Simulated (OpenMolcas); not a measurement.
Multiconfigurational calculation, with input and output: Ti²⁺

Ti²⁺, among 6 point charges of −0.75 e at 1.97 Å, trigonal prism (D3h), axial distortion 1.1, whose field is part of the energies. Computed at this level: state-averaged CASSCF, active space 2 electrons in the shell 3d, basis ANO-RCC-VDZP, DKH2 scalar Hamiltonian, spin-orbit coupling by RASSI with atomic mean-field integrals (OpenMolcas).

Input file:
```
&GATEWAY
Coord
1

Ti 0.0 0.0 0.0
Basis=ANO-RCC-VDZP
Group=NoSym
NoMove
AngMom=0.0 0.0 0.0
AMFI
XField
6 Angstrom 0
1.593966 0.000000 1.157659 -0.750000
-0.796983 1.380415 1.157659 -0.750000
-0.796983 -1.380415 1.157659 -0.750000
1.593966 0.000000 -1.157659 -0.750000
-0.796983 1.380415 -1.157659 -0.750000
-0.796983 -1.380415 -1.157659 -0.750000
&SEWARD
&RASSCF
FileOrb=start.orb
Symmetry=1
Spin=3
nActEl=2 0 0
Inactive=9
Ras2=5
CIRoot=10 10 1
SDav=10
CIMx=300
Iter=120 100
PrWF=0.3
OrbListing=Nothing
MaxOrb=0
>>> COPY $Project.JobIph JOB001
&RASSCF
FileOrb=start.orb
Symmetry=1
Spin=1
nActEl=2 0 0
Inactive=9
Ras2=5
CIRoot=15 15 1
SDav=15
CIMx=300
Iter=120 100
PrWF=0.3
OrbListing=Nothing
MaxOrb=0
>>> COPY $Project.JobIph JOB002
&RASSI
NrOfJobIphs=2 10 15
1 2 3 4 5 6 7 8 9 10
1 2 3 4 5 6 7 8 9 10 11 12 13 14 15
IphNames
JOB001
JOB002
EJob
SpinOrbit
DIPRint=1.0
SOCoupling=1000.0
Subsets=2
Property=9
'ANGMOM' 1 'ANGMOM' 2 'ANGMOM' 3 'MLTPL  1' 1 'MLTPL  1' 2 'MLTPL  1' 3
'AMFI' 1 'AMFI' 2 'AMFI' 3
SOProperty=3
'ANGMOM' 1 'ANGMOM' 2 'ANGMOM' 3
```

The file start.orb holds starting orbitals from an earlier step. A driver script formed the levels outside the program, from RASSI's spin-orbit matrix and the active-space energies, averaged over the components of each term or state.

Run as:
```bash
OMP_NUM_THREADS=1 MOLCAS_MEM=1689 MOLCAS_PROJECT=a pymolcas a.inp > a.log  # once for each step of the input, in one work folder
```

Output (extracts):
```
--- SEWARD ---
Basis set label: TI.ANO-RCC...5S4P2D1F.

      Electronic valence basis set:
      ------------------
      Associated Effective Charge  22.000000 au
      Associated Actual Charge     22.000000 au
      Nuclear Model: Point charge

      Shell  nPrim  nBasis  Cartesian Spherical Contaminant
         s      21       5        X
         p      15       4        X
         d      10       2                 X
         f       6       1                 X
                  Relativistic Douglas-Kroll-Hess integrals:
                    - DKH order of Hamiltonian: 2
                    - DKH order of Properties : 0
                  Atomic mean-field integrals
--- RASSCF ---
Wave function specifications:
      -----------------------------

      Number of closed shell electrons          18
      Number of electrons in active shells       2
      Max number of holes in RAS1 space          0
      Max nr of electrons in RAS3 space          0
      Number of inactive orbitals                9
      Number of active orbitals                  5
      Number of secondary orbitals              20
      Spin quantum number                      1.0
      State symmetry                             1
Orbital specifications:
      -----------------------

      Symmetry species                           1
                                                 a
      Frozen orbitals                            0
      Inactive orbitals                          9
      Active orbitals                            5
      RAS1 orbitals                              0
      RAS2 orbitals                              5
      RAS3 orbitals                              0
      Secondary orbitals                        20
      Deleted orbitals                           0
      Number of basis functions                 34
      Number of CSFs                            10
      Number of root(s) required                10
      Iter CI   SX   CI       RASSCF       Energy    max ROT     max BLB   max BLB  Level Ln srch  Step   QN
          iter iter root      energy       change     param      element    value   shift minimum  type update
 Nr of preliminary CI iterations:   1
        1   1    6    0  -854.44866447    0.00E+00  -6.74E-02    9  22 1 -5.27E-02*  0.54   0.00    SX    NO
        2   1    6    0  -854.46129157   -1.26E-02* -2.57E-02    8  21 1  3.08E-02*  0.58   0.00    SX    NO
        3   1    6    0  -854.46268715   -1.40E-03* -1.48E-02    8  21 1  5.14E-03*  0.58   0.00    SX    NO
        4   1    6    0  -854.46300707   -3.20E-04* -8.78E-03    8  21 1  2.53E-03*  0.59   0.00    SX    NO
        5   1    6    0  -854.46309735   -9.03E-05* -1.04E-02   10  18 1 -1.39E-03*  0.59   2.23    LS   YES
        6   1    6    0  -854.46313674   -3.94E-05* -1.60E-03    7  20 1 -1.35E-03*  0.59   1.03    QN   YES
        7   1    5    0  -854.46314051   -3.77E-06* -1.62E-03    7  20 1 -4.92E-04*  0.59   2.01    LS   YES
        8   1    5    0  -854.46314178   -1.28E-06*  4.79E-04    8  21 1  3.72E-04*  0.59   1.01    QN   YES
        9   1    5    0  -854.46314205   -2.62E-07*  4.95E-04    9  19 1  8.79E-05   0.59   1.26    QN   YES
       10   1    4    0  -854.46314211   -6.54E-08*  3.73E-04   12  15 1  4.16E-05   0.59   1.75    LS   YES
       11   1    5    0  -854.46314213   -1.48E-08* -2.11E-04    7  20 1 -6.06E-05   0.59   1.00    QN   YES
       12   1    4    0  -854.46314215   -1.99E-08* -2.19E-04    8  18 1 -3.77E-05   0.59   1.89    QN   YES
       13   1    3    0  -854.46314215   -6.93E-09  -1.27E-05    9  19 1 -8.58E-06   0.59   1.05    QN   YES
      Convergence after 13 iterations
       14   1    3    0  -854.46314215   -1.19E-10  -1.27E-05    7  14 1  2.01E-06   0.59   1.05    QN   YES
      Natural orbitals and occupation numbers for root  1
      sym 1:  -0.000000  -0.000000   1.000000   0.000000   1.000000
      Natural orbitals and occupation numbers for root  2
      sym 1:   1.000000   0.000000   1.000000   0.000000   0.000000
      Natural orbitals and occupation numbers for root  3
      sym 1:   0.000000   0.714623   0.285377   0.714623   0.285377
::    RASSCF root number  1 Total energy:   -854.49198971
::    RASSCF root number  2 Total energy:   -854.49198971
::    RASSCF root number  3 Total energy:   -854.47860411
::    RASSCF root number  4 Total energy:   -854.47860411
::    RASSCF root number  5 Total energy:   -854.47706227
::    RASSCF root number  6 Total energy:   -854.47693812
::    RASSCF root number  7 Total energy:   -854.47208488
::    RASSCF root number  8 Total energy:   -854.42395427
::    RASSCF root number  9 Total energy:   -854.42009717
::    RASSCF root number 10 Total energy:   -854.42009717
--- RASSCF ---
Wave function specifications:
      -----------------------------

      Number of closed shell electrons          18
      Number of electrons in active shells       2
      Max number of holes in RAS1 space          0
      Max nr of electrons in RAS3 space          0
      Number of inactive orbitals                9
      Number of active orbitals                  5
      Number of secondary orbitals              20
      Spin quantum number                      0.0
      State symmetry                             1
Orbital specifications:
      -----------------------

      Symmetry species                           1
                                                 a
      Frozen orbitals                            0
      Inactive orbitals                          9
      Active orbitals                            5
      RAS1 orbitals                              0
      RAS2 orbitals                              5
      RAS3 orbitals                              0
      Secondary orbitals                        20
      Deleted orbitals                           0
      Number of basis functions                 34
      Number of CSFs                            15
      Number of root(s) required                15
      Iter CI   SX   CI       RASSCF       Energy    max ROT     max BLB   max BLB  Level Ln srch  Step   QN
          iter iter root      energy       change     param      element    value   shift minimum  type update
 Nr of preliminary CI iterations:   1
        1   1    6    0  -854.40632028    0.00E+00  -1.48E-02   12  25 1 -6.67E-03*  0.58   0.00    SX    NO
        2   1    6    0  -854.40708143   -7.61E-04* -4.10E-03    7  21 1 -8.18E-03*  0.57   0.00    SX    NO
        3   1    6    0  -854.40720697   -1.26E-04*  2.13E-03    7  21 1 -2.50E-03*  0.57   0.00    SX    NO
        4   1    5    0  -854.40723419   -2.72E-05*  1.41E-03    7  21 1 -1.22E-03*  0.57   0.00    SX    NO
        5   1    5    0  -854.40724090   -6.71E-06*  1.49E-03    8  20 1 -5.33E-04*  0.57   2.07    LS   YES
        6   1    5    0  -854.40724334   -2.44E-06*  4.73E-04    9  22 1  1.95E-04*  0.57   1.01    QN   YES
        7   1    5    0  -854.40724362   -2.86E-07*  6.49E-04    9  22 1  8.03E-05   0.57   2.38    LS   YES
        8   1    5    0  -854.40724377   -1.44E-07* -9.94E-05    9  22 1 -7.70E-05   0.57   1.00    QN   YES
        9   1    4    0  -854.40724378   -7.83E-09  -1.51E-04    8  17 1 -1.54E-05   0.57   1.50    QN   YES
      Convergence after  9 iterations
       10   1    4    0  -854.40724378   -4.24E-09  -1.51E-04    8  20 1  1.98E-05   0.57   1.50    QN   YES
      Natural orbitals and occupation numbers for root  1
      sym 1:   0.474133   0.033548   0.984638   0.033548   0.474133
      Natural orbitals and occupation numbers for root  2
      sym 1:   0.917921   0.000679   0.868670   0.106365   0.106365
      Natural orbitals and occupation numbers for root  3
      sym 1:   0.904719   0.000139   0.882412   0.106365   0.106365
::    RASSCF root number  1 Total energy:   -854.44172717
::    RASSCF root number  2 Total energy:   -854.43756909
::    RASSCF root number  3 Total energy:   -854.43756909
::    RASSCF root number  4 Total energy:   -854.42913895
::    RASSCF root number  5 Total energy:   -854.42913895
::    RASSCF root number  6 Total energy:   -854.41487045
::    RASSCF root number  7 Total energy:   -854.41487045
::    RASSCF root number  8 Total energy:   -854.40569207
::    RASSCF root number  9 Total energy:   -854.40462390
::    RASSCF root number 10 Total energy:   -854.40462390
::    RASSCF root number 11 Total energy:   -854.40223859
::    RASSCF root number 12 Total energy:   -854.40150311
::    RASSCF root number 13 Total energy:   -854.39508402
::    RASSCF root number 14 Total energy:   -854.39508402
::    RASSCF root number 15 Total energy:   -854.29492295
--- RASSI ---
SPIN-FREE ENERGIES:
  (Shifted by EMIN (a.u.) =       -854.4919897119)

 SF State       Relative EMIN(au)   Rel lowest level(eV)    D:o, cm**(-1)      L_eff

     1             0.0000000000        0.0000000000              0.0000         3.0
     2             0.0000000000        0.0000000000              0.0000         3.0
     3             0.0133856009        0.3642407559           2937.7998         3.0
     4             0.0133856015        0.3642407719           2937.7999         3.0
     5             0.0149274448        0.4061964674           3276.1955         3.0
     6             0.0150515938        0.4095747315           3303.4430         3.0
     7             0.0199048305        0.5416380321           4368.6053         2.9
    11             0.0502625397        1.3677133827          11031.3524         2.2
    12             0.0544206205        1.4808605236          11943.9456         2.3
    13             0.0544206205        1.4808605236          11943.9456         2.3
    14             0.0628507612        1.7102563387          13794.1476         2.0
    15             0.0628507622        1.7102563647          13794.1479         2.0
     8             0.0680354449        1.8513387706          14932.0542         1.1
     9             0.0718925396        1.9562956628          15778.5886         1.0
    10             0.0718925404        1.9562956852          15778.5888         1.0
    16             0.0771192584        2.0985219275          16925.7208         3.9
    17             0.0771192584        2.0985219275          16925.7208         3.9
    18             0.0862976446        2.3482785385          18940.1437         3.8
    19             0.0873658108        2.3773448233          19174.5791         4.0
    20             0.0873658116        2.3773448433          19174.5793         4.0
    21             0.0897511202        2.4422523974          19698.0940         4.0
    22             0.0904866055        2.4622659734          19859.5144         4.0
    23             0.0969056958        2.6369383179          21268.3419         3.8
    24             0.0969056958        2.6369383179          21268.3419         3.8
    25             0.1970667591        5.3624596990          43251.1543         0.3
     Dipole printing threshold changed to   1.00000000E+00

++ Dipole transition strengths (spin-free states):
   -----------------------------------------------
     for osc. strength at least  1.00000000E+00

  ( Max oscillator strength is only    7.1001275312574625E-005 )
--
Eigenvalues of complex Hamiltonian:
   -----------------------------------
  (Shifted by EMIN (a.u.) =       -854.4919897119)

 SO State       Relative EMIN(au)   Rel lowest level(eV)    D:o, cm**(-1)     J-value

     1            -0.0005744342        0.0000000001              0.0000         2.5
     2            -0.0005744342        0.0000000000              0.0000         2.5
     3            -0.0000514280        0.0142317233            114.7866         2.6
     4            -0.0000514280        0.0142317233            114.7866         2.6
     5             0.0005200822        0.0297833089            240.2186         2.5
     6             0.0005202036        0.0297866111            240.2452         2.5
     7             0.0129687839        0.3685297397           2972.3928         2.7
     8             0.0131192924        0.3726252839           3005.4256         3.0
     9             0.0133376363        0.3785667253           3053.3466         3.0
    10             0.0133376369        0.3785667409           3053.3467         3.0
    11             0.0136777909        0.3878228023           3128.0019         3.0
    12             0.0136777909        0.3878228026           3128.0019         3.0
    13             0.0141612894        0.4009794656           3234.1175         1.6
    14             0.0141612893        0.4009794653           3234.1175         1.6
    15             0.0149432885        0.4222587450           3405.7465         1.8
    16             0.0150672858        0.4256328839           3432.9607         1.8
    17             0.0158193049        0.4460963656           3598.0098         1.6
    18             0.0158193049        0.4460963656           3598.0098         1.6
    19             0.0199718626        0.5590932173           4509.3909         3.2
    20             0.0199718626        0.5590932171           4509.3909         3.2
    21             0.0200252073        0.5605448007           4521.0987         3.4
    22             0.0502637883        1.3833785094          11157.7001         2.2
    23             0.0544038324        1.4960348469          12066.3348         1.5
    24             0.0544038324        1.4960348469          12066.3348         1.5
    25             0.0627553293        1.7232906550          13899.2765         1.8
    26             0.0627553302        1.7232906806          13899.2767         1.8
    27             0.0680004222        1.8660169058          15050.4413         1.5
    28             0.0680810729        1.8682115213          15068.1421         1.3
    29             0.0680810729        1.8682115218          15068.1421         1.3
    30             0.0716195778        1.9644991449          15844.7542         1.0
    31             0.0716626319        1.9656707073          15854.2035         1.2
    32             0.0719540021        1.9735992946          15918.1518         1.4
    33             0.0719540029        1.9735993169          15918.1520         1.4
    34             0.0721933695        1.9801128127          15970.6869         1.0
    35             0.0721933695        1.9801128127          15970.6869         1.0
    36             0.0771243882        2.1142926677          17052.9204         1.5
    37             0.0771243882        2.1142926677          17052.9204         1.5
    38             0.0863043784        2.3640929257          19067.6954         3.8
    39             0.0873702480        2.3930967167          19301.6267         3.9
    40             0.0873702488        2.3930967367          19301.6269         3.9
    41             0.0897544956        2.4579753985          19824.9086         2.8
Weights of the five most important spin-orbit-free states for each spin-orbit state.

 SO State  Total energy (au)           Spin-free states, spin, and weights
 -------------------------------------------------------------------------------------------------------
    1        -0.000574       2 1.0  0.4989    1 1.0  0.4989    4 1.0  0.0021   14 0.0  0.0001    3 1.0  0.0000
    2        -0.000574       1 1.0  0.4989    2 1.0  0.4989    3 1.0  0.0021   15 0.0  0.0001    4 1.0  0.0000
    3        -0.000051       2 1.0  0.9965    4 1.0  0.0011    3 1.0  0.0011    5 1.0  0.0006    6 1.0  0.0006
    4        -0.000051       1 1.0  0.9965    3 1.0  0.0011    4 1.0  0.0011    5 1.0  0.0006    6 1.0  0.0006
    5         0.000520       1 1.0  0.4994    2 1.0  0.4994    5 1.0  0.0012   22 0.0  0.0000    4 1.0  0.0000
    6         0.000520       2 1.0  0.4994    1 1.0  0.4994    6 1.0  0.0011   21 0.0  0.0000    3 1.0  0.0000
    7         0.012969       3 1.0  0.4902    4 1.0  0.4902    7 1.0  0.0191   11 0.0  0.0005    8 1.0  0.0000
    8         0.013119       3 1.0  0.5000    4 1.0  0.5000    9 1.0  0.0000   10 1.0  0.0000    5 1.0  0.0000
    9         0.013338       3 1.0  0.9873    7 1.0  0.0105    1 1.0  0.0010    2 1.0  0.0010   15 0.0  0.0001
   10         0.013338       4 1.0  0.9873    7 1.0  0.0105    2 1.0  0.0010    1 1.0  0.0010   14 0.0  0.0001
   11         0.013678       4 1.0  0.4981    3 1.0  0.4981    2 1.0  0.0020    5 1.0  0.0009    6 1.0  0.0008
   12         0.013678       4 1.0  0.4981    3 1.0  0.4981    1 1.0  0.0020    5 1.0  0.0009    6 1.0  0.0008
```

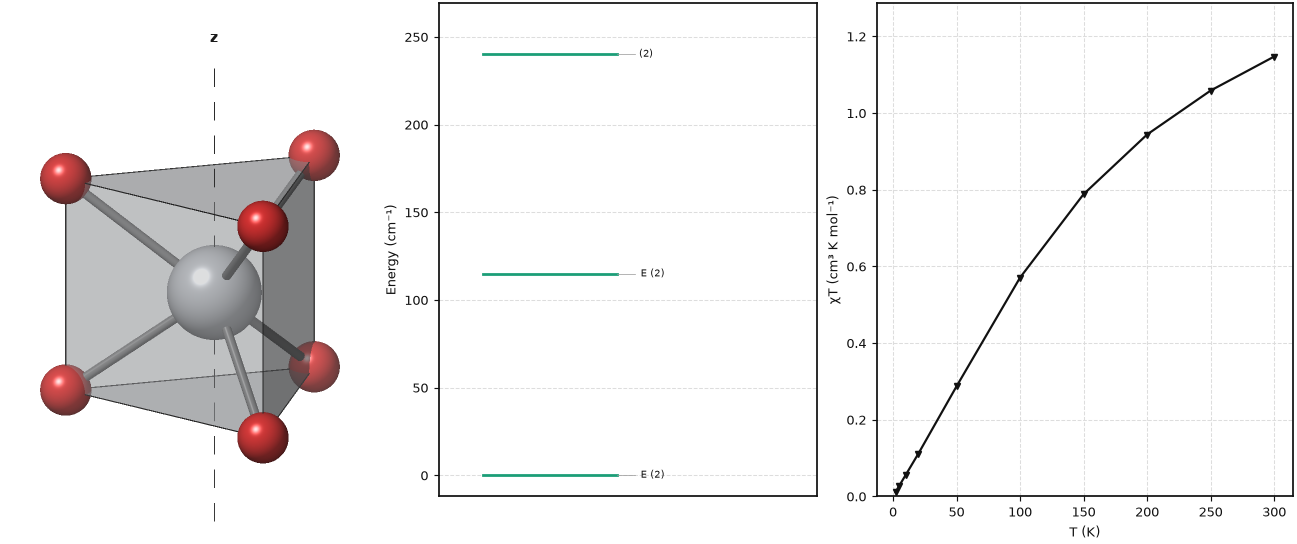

*Ti²⁺ (3d²) among 6 point charges of −0.75 e at 1.97 Å, arranged as: trigonal prism (D3h), axial distortion 1.1, with its levels and susceptibility. Labels give the representation in O, Td, D4 or D3 as the site allows (double group for half-integer spin) where it could be assigned and, in brackets, the degeneracy; spin-free states, where drawn, share the zero of the spin-orbit levels. Powder susceptibility by Van Vleck's formula.*

The ground level is E, doubly degenerate, 100 % from states of spin multiplicity 3. Its principal g values are all close to zero. The next level lies at 115 cm⁻¹ (E). χT is 0.0113 cm³ K mol⁻¹ at 2 K and 1.15 at 300 K, an effective moment of 3.03 μB.

Key numbers:

- outcome: converged
- energy of the lowest spin-free term: −854.49199 hartree
- energy of the lowest spin-orbit level: −854.49256 hartree
- largest spread among components of a term: 0.0 cm⁻¹
- hardware: 1 thread of Arm Neoverse V2, 24 GiB of memory available, shared host
- wall time: 5 s

Remarks:

Without dynamic correlation the splittings between terms come out too large, often by 20 to 50 %. To bear in mind: point charges lack covalency, field too small at true ligand charges.
